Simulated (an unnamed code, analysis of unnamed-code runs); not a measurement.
# MgS2O7 (P-1), V_O hop (2.4 Å): attempt frequency at charge 0, part 2 of 2

Aim: the prefactor of a hop in MgS2O7 (P-1) (V_O hop (2.4 Å), charge 0) from the modes of the moving atom at the start and at the top of a path found beforehand. Model: a cell of 40 host atoms with 1 O taken out.

unnamed code; plane-wave PAW DFT, r2SCAN; finite-difference force constants of the moving atom alone.

So far. Step 2 (Vibrations of the moving atom at the start point): The three modes are 306, 354 and 957 cm⁻¹: all real, a minimum for this atom with the others held.

### 3. Vibrations of the moving atom at the top of the path

The same at the top, where the mode along the path should be imaginary.

q0.top.modes/input.yaml reads:

```yaml
crystal:
  lattice:
    - [2.98231534, 6.71506141, 0.00484048]
    - [-6.84051911, 6.70243075, -0.00247498]
    - [-0.68096731, -0.56105045, 8.19086911]
  atoms:
    - { symbol: Mg, position: [0.23451246, 0.23655642, -0.00291548] }
    - { symbol: Mg, position: [0.74329778, 0.73162806, 0.0096787] }
    - { symbol: Mg, position: [0.24212433, 0.76125843, 0.52251299] }
[... 4 atom lines left out ...]
    - { symbol: S, position: [0.94014558, 0.43528772, 0.26329117] }
[... 2 atom lines left out ...]
    - { symbol: S, position: [0.3501768, 0.47456423, 0.27373964] }
[... 4 atom lines left out ...]
    - { symbol: O, position: [0.82186143, 0.58886803, 0.20150452] }
    - { symbol: O, position: [0.00525719, 0.66083508, 0.90812583] }
[... 2 atom lines left out ...]
    - { symbol: O, position: [1.06596382, 0.36617027, 0.13195225] }
[... 3 atom lines left out ...]
    - { symbol: O, position: [0.81478723, 0.34732174, 0.28661487] }
[... 2 atom lines left out ...]
    - { symbol: O, position: [0.06015298, 0.435599, 0.41323721] }
[... 2 atom lines left out ...]
    - { symbol: O, position: [0.53581329, 0.64431036, 0.55693226] }
    - { symbol: O, position: [0.47024707, 0.36534809, 0.40088571] }
[... 6 atom lines left out ...]
    - { symbol: O, position: [0.44006501, 0.55891334, 0.18661717] }
    - { symbol: O, position: [0.83152677, 0.88204115, 0.14841527] }
  symmetry: { detect: false }
basis:
  ecutwfc: 500
  xc_grid: 2
hamiltonian:
  xc: r2scan
kpoints:
  mp_grid: { grid: [1, 1, 1] }
scf:
  occupations: { method: fixed }
  max_iter: 80
phonons:
  supercell: [1, 1, 1]
  displaced_sites: [37]
  amplitude: 0.02
```

Started as:

```bash
$ dft run input.yaml --threads 4 --pin off --max-ram 7536MiB --backend cpu --events-out ev --progress --plain --runs-dir out
```

Numbers of over 12 decimals in the logs are rounded to 6 here.

The log of the run:

```text
[...]
Crystal: 39 atoms, lattice volume = 540.017 Å³
Basis set: ecut = 500 eV, 13683 PW (Γ), exchange–correlation on 108×144×128 points (8 copies of the dense FFT grid, shifted against one another)
Bands: 164, of which v1, the nominal top of the filled ones, is band 125 counted from 1 (124 counted from 0)
Symmetry: 1 space group operations
k-points: 1
[...]
SCF iter   1: F=—  HF=-30300.075551 eV  |F-HF|=—  |Δ(HF+E_count)|=         —  Δρ=1.04e-2  dr2=6.64e-1  dr2_τ=4.28e0  ethr=1.77e-3  ⟨swp⟩=5.0  Hψ=637  notcnv=0  defer=37
[...]
SCF iter  12: F=-30300.600160 eV  HF=-30300.600160 eV  |F-HF|=7.46e-10  |Δ(HF+E_count)|=   5.87e-9  Δρ=2.53e-7  dr2=4.37e-10  dr2_τ=3.19e-11  ethr=1.00e-12  ⟨swp⟩=14.0  Hψ=935  notcnv=0
SCF 1 converged in 12 iterations: F = -30300.600160 eV  dr2 = 4.37e-10
[...]
SCF iter   2: F=-30300.600160 eV  HF=-30300.600160 eV  |F-HF|=4.37e-10  |Δ(HF+E_count)|=  4.22e-10  Δρ=1.25e-7  dr2=1.48e-10  dr2_τ=1.01e-11  ethr=1.00e-12  ⟨swp⟩=4.0  Hψ=489  notcnv=0
SCF 2 converged in 2 iterations: F = -30300.600160 eV  dr2 = 1.48e-10
[...]
SCF iter   9: F=-30300.599375 eV  HF=-30300.599375 eV  |F-HF|=5.09e-11  |Δ(HF+E_count)|=  5.46e-10  Δρ=1.25e-7  dr2=7.80e-11  dr2_τ=7.75e-12  ethr=1.00e-12  ⟨swp⟩=4.0  Hψ=627  notcnv=0
SCF 3 converged in 9 iterations: F = -30300.599375 eV  dr2 = 7.80e-11
[...]
SCF iter   7: F=-30300.599059 eV  HF=-30300.599059 eV  |F-HF|=4.00e-11  |Δ(HF+E_count)|=  4.04e-10  Δρ=1.27e-7  dr2=7.98e-11  dr2_τ=9.67e-12  ethr=1.00e-12  ⟨swp⟩=5.0  Hψ=600  notcnv=0
SCF 4 converged in 7 iterations: F = -30300.599059 eV  dr2 = 7.98e-11
[...]
SCF iter  11: F=-30300.591206 eV  HF=-30300.591206 eV  |F-HF|=0.00e0  |Δ(HF+E_count)|=  1.46e-11  Δρ=4.90e-8  dr2=1.37e-11  dr2_τ=1.46e-12  ethr=1.00e-12  ⟨swp⟩=4.0  Hψ=561  notcnv=0
SCF 5 converged in 11 iterations: F = -30300.591206 eV  dr2 = 1.37e-11
[...]
SCF iter   8: F=-30300.590135 eV  HF=-30300.590135 eV  |F-HF|=3.64e-12  |Δ(HF+E_count)|=  1.16e-10  Δρ=9.36e-8  dr2=4.27e-11  dr2_τ=5.50e-12  ethr=1.00e-12  ⟨swp⟩=4.0  Hψ=521  notcnv=0
SCF 6 converged in 8 iterations: F = -30300.590135 eV  dr2 = 4.27e-11
[...]
SCF iter  10: F=-30300.596418 eV  HF=-30300.596418 eV  |F-HF|=2.18e-11  |Δ(HF+E_count)|=  5.46e-10  Δρ=1.46e-7  dr2=9.48e-11  dr2_τ=1.16e-11  ethr=1.00e-12  ⟨swp⟩=5.0  Hψ=586  notcnv=0
SCF 7 converged in 10 iterations: F = -30300.596418 eV  dr2 = 9.48e-11
[...]
SCF iter   8: F=-30300.597019 eV  HF=-30300.597019 eV  |F-HF|=0.00e0  |Δ(HF+E_count)|=  6.55e-11  Δρ=6.82e-8  dr2=2.53e-11  dr2_τ=2.42e-12  ethr=1.00e-12  ⟨swp⟩=4.0  Hψ=514  notcnv=0
SCF 8 converged in 8 iterations: F = -30300.597019 eV  dr2 = 2.53e-11
SCF converged after 2 iterations
Free energy (F): -30300.600160 eV
[...]
Internal energy: -30300.600160 eV  (E = F + TS)
E sigma→0 (E₀):  -30300.600160 eV
Fermi energy:    2.537996 eV
[...]
--- Forces (eV/Å), atoms counted from 1 ---
  atom   1  Mg    -0.01598507    -0.00764587     0.00943007
  atom   2  Mg     0.01217366    -0.00559839     0.00335859
  atom   3  Mg     0.01477487    -0.01007641     0.00167332
  [... 4 atoms left out ...]
  atom   8  S     -0.02902929     0.04000320     0.00517068
  [... 2 atoms left out ...]
  atom  11  S     -0.02267514    -0.00589206     0.02705110
  [... 4 atoms left out ...]
  atom  16  O      0.00836750    -0.02575383    -0.00443440
  atom  17  O     -0.01219722     0.01266941     0.00349317
  [... 2 atoms left out ...]
  atom  20  O      0.02310378    -0.03313791    -0.03899458
  [... 6 atoms left out ...]
  atom  27  O      0.01650480     0.01128213     0.00049149
  [... 3 atoms left out ...]
  atom  31  O      0.02678778     0.01600478     0.00692643
  [... 6 atoms left out ...]
  atom  38  O      0.00708032     0.01161709    -0.01421987
  [... 1 atom left out ...]
  max |Σ_I F_I| component: 2.48e-3 eV/Å
--- Band table (eV) ---
[...]
transpose residual: 3.1e-2 eV/Å²
[...]
frequencies among the named sites at Γ of the cell (cm⁻¹): -122.61 303.97 1049.91
  unstable modes among the named sites: 1
  frequencies as built, with no sum rule (cm⁻¹): -123.05 304.26 1049.90
  zero-point energy: 0.083930 eV/cell   skipped modes (ω ≤ 0): 1, of them read as no rigid motion or as one in doubt: 1 (1.000e0 modes/cell left out, lowest -122.61 cm⁻¹)
[...]
```

It took 32 s on 4 threads of Arm Neoverse V2, shared host; peak memory 0.82 GiB; 2 min of CPU time.

This step gave:

```yaml
free_energy: -30300.6002 eV
frequencies_of_moving_atom: -122.6, 304.0, 1050 cm⁻¹ (negative: imaginary)
```

The three modes are 123i, 304 and 1050 cm⁻¹: one imaginary, a saddle of first order for this atom with the others held.

### 4. Attempt frequency and hop rate

Analysis of the runs above: harmonic transition-state theory from the moving atom's modes alone (Vineyard), r2SCAN.

It gives:

```
attempt frequency : 9.752 THz
```

Hop rate against temperature:

```csv
temperature (K),hop rate (1/s)
200,3.9e-32
300,2.5e-17
400,6.2e-10
600,0.0155
800,77.6
1000,12876
```

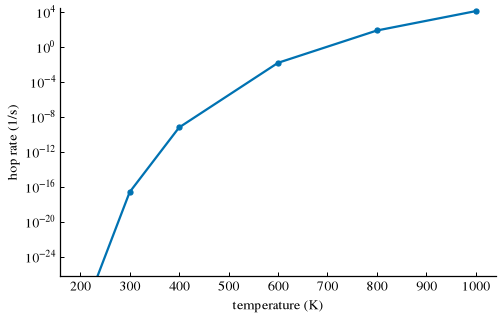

Hop rate, plotted against temperature.

### 5. Results

| Quantity | Value |
| --- | --- |
| attempt frequency (attempt frequency and hop rate) | 9.75 THz |

In words: The attempt frequency, the product of the three frequencies at the start over that of the two real ones at the top (Vineyard), is 9.8 THz. With the barrier of 1.76 eV it gives 1.5e-02 hops a second at 600 K along this one path; equivalent neighbouring sites multiply that. The host's atoms were held, though they move along the path too, so the prefactor is rough. Keep in mind: sampling at the zone centre alone can move energies of charged and open-shell states by tenths of an eV or more in cells of this size; periodic copies of the defect are only 7.3 Å apart.

[Logs are printed without paths, hosts, clocks, repeated set-up lines and the standing remarks that a program may print on its own settings, such as how far it seeks lower states.]

[Hosts, paths, dates, database ids (printed as entryN), source tags and the programs' standing remarks are cut or masked in the printed files.]
